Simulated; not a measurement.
# The substitutional impurity Al_Si in SiC (P6_3mc) at charge +1, part 2 of 2

How does the lattice of SiC (P6_3mc) respond to Al_Si at charge +1, and which states lie at the filling edge? The model is a cell of 108 host atoms with 1 Si taken out and 1 Al put in.

Plane-wave PAW DFT, r2SCAN and HSE06; relaxation and single points of a defect supercell at fixed charge in a uniform background.

So far: The structure; Relaxing the atoms, r2SCAN.

In doubt: a hybrid run on one k-point, which bears on gaps, levels and energies.

### Step 3. Geometry, HSE06

Level of this step: plane-wave PAW DFT, HSE06; relaxation of all atoms of a supercell at fixed charge in a uniform background; PAW set soft_1.

A change of functional changes the forces, most of all where a carrier localises, so the structure is relaxed again under HSE06.

Input file qp1.hrelax/input.yaml:

```yaml
crystal:
  checkpoint: "../qp1.relax.run"
  host: checkpoint
total_charge: 1
basis:
  ecutwfc: 420
  xc_grid: 2
hamiltonian:
  xc: hse06
  pseudopotentials: { kind: paw, paw: { folder: soft_1 } }
kpoints:
  mp_grid: { grid: [1, 1, 1], shift: [0.25, 0.25, 0.25] }
scf:
  occupations: { method: fixed }
  max_iter: 60
output:
  forces: true
  charged_corrections:
    epsilon: [7.09, 7.09, 7.35]
    static_epsilon: [10.43, 10.43, 10.95]
    defect_position: [0.666667, 0.666667, 0.499722]
relax:
  f_tol: 0.03
  max_steps: 40
  escape_saddle: false
checkpoint:
  write: "../qp1.hrelax.run"
  compress: false
  write_wavefunctions: true
  write_every: 100000
```

Command:

```bash
dft run input.yaml --threads 8 --pin off --max-ram 18841MiB --backend cpu --events-out ev --progress --plain --runs-dir out
```

Numbers of over 12 decimals in the logs are rounded to 6 here.

The log of the run:

```text
[...]
Warning: kpoints.mp_grid.shift: disabling space-group detection — at a shift other than 0 and half a step a hybrid functional's run that is held to the crystal's symmetry can end above its lowest state, and by default nothing tells of it, so the full k-mesh [...]
crystal.checkpoint: the structure is that of <dir>, a `relax` run, at its step 6: its result, under r2scan at a charge of 1 e; 108 atoms read, 0 with a starting moment; this deck's functional is hse06; no density is read with it (checkpoint.read); [...]
exact exchange: scf.exx.singularity resolves to wigner_seitz, which cuts the screened interaction at the faces of the exchange supercell's Wigner-Seitz cell, so that each pair interacts once, at the shortest of its separations (the periodic images that this [...]
[...]
davidson cushion auto → on  (no smearing: the cushion is to keep the highest requested band from converging to the state above it; pin scf.eigensolver.cushion to override)
Crystal: 108 atoms, lattice volume = 1116.095 Å³
Basis set: ecut = 420 eV, 21747 PW (Γ), exchange–correlation on 128×128×216 points (8 copies of the dense FFT grid, shifted against one another)
Bands: 323, of which v1, the nominal top of the filled ones, is band 215 counted from 1 (214 counted from 0)
Symmetry: 1 space group operations
k-points: 1
[...]
SCF iter   1: F=—  HF=-47899.441692 eV  |F-HF|=—  |Δ(HF+E_count)|=         —  Δρ=1.37e-1  dr2=2.60e2  ethr=1.00e-1  ⟨swp⟩=6.0  Hψ=1280  notcnv=0
[...]
SCF iter  17: F=-47819.988680 eV  HF=-47819.988680 eV  |F-HF|=2.85e-8  |Δ(HF+E_count)|=   1.09e-7  Δρ=2.96e-6  dr2=8.24e-8  ethr=9.03e-11  ⟨swp⟩=5.0  Hψ=896  notcnv=0
SCF 1 converged in 17 iterations: F = -47819.988680 eV  dr2 = 8.24e-8
[...]
Exchange kernel: α = 0.2500, screened, ω = 0.2079 Å⁻¹, Wigner–Seitz truncation, v(0) = 889.3180 eV·Å³, q-mesh 1×1×1, nearest image of the exchange supercell L = 9.24 Å, pair-density grid 40×40×72, without the augmentation charges, whose exchange is taken in [...]
Frozen-core exchange: fock
[...]
SCF iter  13: F=-47853.630881 eV  HF=-47853.630891 eV  |F-HF|=1.05e-5  |Δ(HF+E_count)|=   2.08e-5  Δρ=1.96e-5  dr2=1.85e-5  ethr=8.93e-9  ⟨swp⟩=5.0  Hψ=1013  notcnv=0
SCF 2 stopped early in 13 iterations: F = -47853.630881 eV  dr2 = 1.85e-5
  Residual-converged pass: ⟨swp⟩=3.0  Hψ=816  notcnv=0  max |occ|·‖R‖ = 6.2e-6 eV (tolerance 6.7e-6 eV)  dr2=1.86e-5  dr2_onsite=1.12e-7  max |Δocc| = 0.0e0
hybrid outer 1: dexx = +1.402e-1 eV, tail = 7.43e-5 eV
SCF iter   1: F=—  HF=-47853.630145 eV  |F-HF|=—  |Δ(HF+E_count)|=         —  Δρ=1.85e-5  dr2=1.47e-5  ethr=8.64e-8  ⟨swp⟩=4.0  Hψ=734  notcnv=0
[...]
SCF iter   6: F=-47853.630146 eV  HF=-47853.630146 eV  |F-HF|=5.23e-8  |Δ(HF+E_count)|=   4.36e-8  Δρ=2.79e-6  dr2=8.08e-8  ethr=1.60e-10  ⟨swp⟩=9.0  Hψ=865  notcnv=0
SCF 3 converged in 6 iterations: F = -47853.630146 eV  dr2 = 8.08e-8
[...]
hybrid outer 2: dexx = +4.778e-6 eV, tail = 1.68e-7 eV, Δε = 9.60e-4 eV (about 6.08e-5 eV left of the loop's levels), ΔF = 6.39e-3 eV/Å (tail 8.37e-4)
WARN: the filled states extend beyond the cell (their overlap across the Brillouin zone is 0.055, against 0 in a metal and nearly 1 for localised states). With one k-point a hybrid's gap, moments and forces can then be wrong. [...]
relax step   1: F+E_penalty+E_count = -47853.63014620 eV  Δ(F+E_penalty+E_count) = +0.000e0 eV  max|allowed force component| = 1.406e-1 eV/Å  Δτ_max = 0.0000 Å  (36 SCF iters, accepted)
[...]
relax step   2: F+E_penalty+E_count = -47853.63359096 eV  Δ(F+E_penalty+E_count) = -3.445e-3 eV  max|allowed force component| = 9.552e-2 eV/Å  Δτ_max = 0.0052 Å  (15 SCF iters, dr2 threshold 1.24e-6 eV, accepted)
relax step   3: F+E_penalty+E_count = -47853.63751168 eV  Δ(F+E_penalty+E_count) = -3.921e-3 eV  max|allowed force component| = 7.728e-2 eV/Å  Δτ_max = 0.0096 Å  (17 SCF iters, accepted)
relax step   4: F+E_penalty+E_count = -47853.63870678 eV  Δ(F+E_penalty+E_count) = -1.195e-3 eV  max|allowed force component| = 4.936e-2 eV/Å  Δτ_max = 0.0071 Å  (13 SCF iters, dr2 threshold 2.76e-6 eV, accepted)
relax step   5: F+E_penalty+E_count = -47853.63938074 eV  Δ(F+E_penalty+E_count) = -6.740e-4 eV  max|allowed force component| = 1.546e-2 eV/Å  Δτ_max = 0.0061 Å  (14 SCF iters, dr2 threshold 9.94e-7 eV, accepted)
[...]
relax step   6: F+E_penalty+E_count = -47853.63938080 eV  Δ(F+E_penalty+E_count) = -6.264e-8 eV  max|allowed force component| = 1.537e-2 eV/Å  Δτ_max = 0.0000 Å  (5 SCF iters, accepted)
hybrid SCF converged: 2 outer / 5 inner (+0 warm-up), last move |dexx| = 2.83e-10 eV, tail = 1.30e-8 eV
Stability not checked: this state was not tested for a lower state beside it, because the functional holds exact exchange (a hybrid, or Hartree-Fock), whose exchange loop this test does not read (fock_operator; see scf.lower_state_search)
Free energy (F): -47853.639381 eV
[...]
Internal energy: -47853.639381 eV  (E = F + TS)
E sigma→0 (E₀):  -47853.639381 eV
Fermi energy:    8.547509 eV
[...]
--- Forces (eV/Å), atoms counted from 1 ---
  atom   1  Si     0.00063065    -0.00039636    -0.00101358
  atom   2  Si    -0.00474621     0.00323114     0.00182887
  [... 2 atoms left out ...]
  atom   5  Si    -0.00013049    -0.00650085    -0.00351312
  [... 23 atoms left out ...]
  atom  29  Si    -0.00799427    -0.00154750    -0.00493410
  [... 23 atoms left out ...]
  atom  53  Si     0.00227470     0.00419590    -0.00149510
  [... 5 atoms left out ...]
  atom  59  C      0.00085087     0.00242252     0.00984658
  [... 3 atoms left out ...]
  atom  63  Si    -0.00542900     0.00346742    -0.00384734
  [... 7 atoms left out ...]
  atom  71  C      0.01537248    -0.00740762     0.00985749
  [... 17 atoms left out ...]
  atom  89  Si     0.00087511     0.00838328    -0.00508107
  [... 11 atoms left out ...]
  atom 101  Al    -0.00992095     0.00348108     0.00091785
  [... 2 atoms left out ...]
  atom 104  C      0.01061868    -0.00330446     0.00330701
  [... 2 atoms left out ...]
  atom 107  C     -0.00160540    -0.00243096     0.00934300
  [... 1 atom left out ...]
  max |Σ_I F_I| component: 2.01e-4 eV/Å
[...]
--- Band table (eV) ---
[...]
guard bands above this table: 30 of the run's 323 bands. The solve was not asked for them (output.publish_guard_bands: true or output.eigenvalues: true publishes all)
--- Relaxed structure (6 steps of the walk, 6 accepted, 0 SCFs on fresh bases) ---
  F+E_penalty+E_count = -47853.63938080 eV   max|allowed force component| = 1.537e-2 eV/Å
  atoms:
    - { symbol: Si, position: [0.112108, 0.221044, 0.833054] }
    - { symbol: Si, position: [0.221413, 0.113220, 0.332594] }
    [... 2 atoms left out ...]
    - { symbol: Si, position: [0.000180, 0.000327, 0.499596] }
    [... 23 atoms left out ...]
    - { symbol: Si, position: [-0.001658, 0.667180, 0.499300] }
    [... 23 atoms left out ...]
    - { symbol: Si, position: [0.333496, 0.333345, 0.499747] }
    [... 5 atoms left out ...]
    - { symbol: C, position: [0.549165, 0.436908, 0.543636] }
    [... 3 atoms left out ...]
    - { symbol: Si, position: [0.556734, 0.776172, 0.666852] }
    [... 7 atoms left out ...]
    - { symbol: C, position: [0.547166, 0.786442, 0.543525] }
    [... 17 atoms left out ...]
    - { symbol: Si, position: [0.665137, 0.334537, 0.499592] }
    [... 11 atoms left out ...]
    - { symbol: Al, position: [0.667369, 0.665328, 0.498457] }
    [... 2 atoms left out ...]
    - { symbol: C, position: [0.665061, 0.670102, 0.367947] }
    [... 2 atoms left out ...]
    - { symbol: C, position: [0.897808, 0.784843, 0.543674] }
    [... 1 atom left out ...]
```

Run time: 21 min. Hardware: 8 threads of Arm Neoverse V2, shared host; peak memory 3.6 GiB.

Relaxation path:

| step | energy less that of the first step (eV) | largest force component (eV/Å) |
| --- | --- | --- |
| 1 | 0.0000 | 0.1406 |
| 2 | -0.0034 | 0.0955 |
| 3 | -0.0074 | 0.0773 |
| 4 | -0.0086 | 0.0494 |
| 5 | -0.0092 | 0.0155 |
| 6 | -0.0092 | 0.0154 |

The atoms that moved most (Å):

```csv
atom,dx,dy,dz,length
Al101,0.018,-0.010,-0.011,0.023
C71,-0.017,0.010,0.008,0.022
Si65,0.001,-0.012,-0.012,0.017
Si77,0.010,0.007,-0.011,0.016
Si63,0.007,-0.005,0.010,0.013
Si29,0.004,-0.008,-0.006,0.010
Si89,0.008,0.001,-0.006,0.010
Si62,0.000,0.000,-0.010,0.010
```

The largest force component ends at 0.0154 eV/Å, within the tolerance of 0.03 eV/Å. The energy fell by 0.01 eV.

Neighbours of Al101 at the end:

```
atom  distance (Å)
 C59         1.951
C107         1.966
C104         1.973
 C71         2.047
Si89         3.045
Si29         3.048
Si50         3.061
Si98         3.070
Si53         3.075
 Si5         3.084
Si63         3.100
Si51         3.104
Si65         3.106
Si99         3.108
Si62         3.110
Si77         3.114
```

### Step 4. Levels and charges at this geometry

This run also reports how far each state near the gap is spread.

Input file qp1.hybq/input.yaml:

```yaml
crystal:
  checkpoint: "../qp1.hrelax.run"
  host: checkpoint
total_charge: 1
basis:
  ecutwfc: 420
  xc_grid: 2
hamiltonian:
  xc: hse06
  pseudopotentials: { kind: paw, paw: { folder: soft_1 } }
kpoints:
  mp_grid: { grid: [1, 1, 1], shift: [0.25, 0.25, 0.25] }
scf:
  occupations: { method: fixed }
  max_iter: 60
output:
  forces: true
  charged_corrections:
    epsilon: [7.09, 7.09, 7.35]
    static_epsilon: [10.43, 10.43, 10.95]
    defect_position: [0.666667, 0.666667, 0.499722]
  eigenvalues: true
  eigenstates: { localisation: true }
  populations: true
checkpoint:
  read: "../qp1.hrelax.run"
  write: "../qp1.hybq.run"
  compress: false
  write_wavefunctions: false
  write_every: 100000
```

The log of the run:

```text
[...]
Crystal: 108 atoms, lattice volume = 1116.095 Å³
Basis set: ecut = 420 eV, 21747 PW (Γ), exchange–correlation on 128×128×216 points (8 copies of the dense FFT grid, shifted against one another)
Bands: 323, of which v1, the nominal top of the filled ones, is band 215 counted from 1 (214 counted from 0)
Symmetry: 1 space group operations
k-points: 1
[...]
Stability of the state it starts from, as read at its close in the unpolarized treatment: not read, because the functional holds exact exchange (a hybrid, or Hartree-Fock), whose exchange loop this test does not read (fock_operator)
[...]
Frozen-core exchange: fock
[...]
SCF iter   2: F=-47853.639381 eV  HF=-47853.639381 eV  |F-HF|=2.80e-8  |Δ(HF+E_count)|=   2.50e-9  Δρ=6.58e-7  dr2=2.91e-8  ethr=1.62e-12 (applied; sched 1.00e-12)  ⟨swp⟩=6.0  Hψ=927  notcnv=0
SCF 1 converged in 2 iterations: F = -47853.639381 eV  dr2 = 2.91e-8
[...]
atom 101  Al    -0.00988450     0.00345748     0.00085573
[...]
atom 104  C      0.01062421    -0.00330898     0.00338281
[...]
atom 107  C     -0.00160736    -0.00241315     0.00937660
  [... 1 atom left out ...]
  max |Σ_I F_I| component: 2.87e-5 eV/Å
[...]
F Makov-Payne    = n/a  (the rows are of the electrons' constant alone; dft place-levels tells what screens the charge)
[...]
--- Band table (eV) ---
[...]
--- Löwdin populations: 108 sites ---
  site symbol       q [e]
     0     Si      2.9521
     1     Si      2.9512
[...]
4     Si      2.9566
[...]
28     Si      2.9589
[...]
52     Si      2.9568
[...]
58      C      5.0036
[...]
62     Si      2.9665
[...]
70      C      4.9059
  [... 17 atoms left out ...]
    88     Si      2.9580
  [... 11 atoms left out ...]
   100     Al      2.1161
  [... 2 atoms left out ...]
   103      C      4.9905
  [... 2 atoms left out ...]
   106      C      4.9872
  [... 1 atom left out ...]
  spilling = 0.009830 (of n_electrons = 430.000000)
[key lines of the parts left out:]
Free energy (F): -47853.639381 eV
Fermi energy:    8.547508 eV
```

The job ended after 2.8 min (8 threads; peak memory 3.8 GiB).

Reading the cycles: dr2 is the Hartree energy of the density residual (eV), the measure of convergence; HF is the Harris–Foulkes estimate of the energy, which meets the free energy F at convergence.

From eigenstates.tsv, first k-point; energies on the run's zero. The participation number counts the atoms that a state is spread over, of 108; bands count from 0.

```csv
spin,band,energy (eV),occupation,participation,largest share on,share
both,209,8.079,2.00,75.7,C59,0.04
both,210,8.157,2.00,60.7,C8,0.04
both,211,8.264,2.00,59.0,C71,0.04
both,212,8.357,2.00,74.1,C43,0.03
both,213,8.428,2.00,65.7,C104,0.05
both,214,8.547,2.00,55.3,C59,0.05
both,215,8.910,0.00,35.5,C71,0.11
both,216,12.297,0.00,100.7,Si63,0.02
both,217,12.309,0.00,100.5,Si52,0.02
both,218,12.597,0.00,96.6,Si4,0.02
both,219,12.605,0.00,96.3,Si87,0.02
```

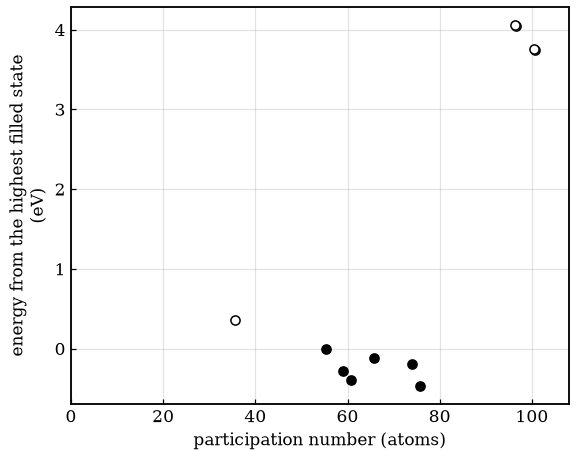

States next to the filling edge at the first k-point: energy against spread. Filled marks are occupied, open marks empty.

Under HSE06 at one point at (¼, ¼, ¼), the highest filled state is spread over 55 of 108 atoms, and the lowest empty one, 0.36 eV above it, is spread over 36 of 108 atoms.

Valence electrons by atom (Löwdin), nearest atoms first, with the excess over far atoms of the same element, which can also hold differences between inequivalent host sites (the log counts sites from 0):

| atom | distance from the centre (Å) | electrons | excess |
| --- | --- | --- | --- |
| Al101 | 0.03 | 2.116 | - |
| C59 | 1.95 | 5.004 | 0.060 |
| C107 | 1.96 | 4.987 | 0.043 |
| C104 | 1.99 | 4.990 | 0.047 |
| C71 | 2.03 | 4.906 | -0.038 |
| Si89 | 3.06 | 2.958 | -0.002 |
| Si29 | 3.06 | 2.959 | -0.001 |
| Si63 | 3.08 | 2.967 | 0.007 |

### Step 5. Summary of results

| Item | Value |
| --- | --- |
| charge | +1 |
| total moment | none, the run has no spin polarisation |
| energy over the lowest state of this charge, uncorrected | 0.06 eV |
| energy gained in the first finished relaxation of this state as set up | 4.00 eV, from the randomly displaced start |
| largest displacement from the ideal sites (HSE06) | 0.15 Å, counted against the far atoms |
| neighbours of Al101 (HSE06) | C 1.95, C 1.97, C 1.97, C 2.05, Si 3.04, Si 3.05, Si 3.06, Si 3.07, Si 3.08, Si 3.08, Si 3.10, Si 3.10, Si 3.11, Si 3.11 Å |
| move of Al101 off its site | 0.02 Å |
| highest filled state at the first k-point | spread over 55 of 108 atoms |
| lowest empty state at the first k-point | 0.36 eV above it, spread over 36 of 108 atoms |

What this shows: At charge +1 the cell relaxes by 4.00 eV from its start (a figure that depends in part on that start) in its first finished relaxation; after the last one (HSE06) atoms stand up to 0.15 Å from the ideal sites; at the first k-point the highest filled state is spread over 55 of 108 atoms and the lowest empty one lies 0.36 eV above it. Another run of this charge, with another spin or start, lies 0.06 eV lower under HSE06 at one point at (¼, ¼, ¼), a margin that sampling or further relaxation can turn. The energy fell by 4.004 eV from the randomly displaced start; against the sites as typed, C71 ends farthest off, by 0.12 Å, once the mean shift is taken out. Under HSE06, from the first step to the last the energy fell by 0.009 eV, and the largest move was 0.023 Å (Al101). What this leaves open: one k-point off the zone centre stands for the whole zone.

[Logs are printed without paths, hosts, clocks, repeated set-up lines and the standing remarks that a program may print on its own settings, such as how far it seeks lower states.]

[Hosts, paths, dates, database ids (printed as entryN), source tags and the programs' standing remarks are cut or masked in the printed files.]

[A defect's name tells the site on which it was built; relaxed atoms can leave that site.]

[For some hosts the program warned that the k-mesh of the response run may be too coarse for force constants and the static dielectric constant; such warnings are not shown here.]
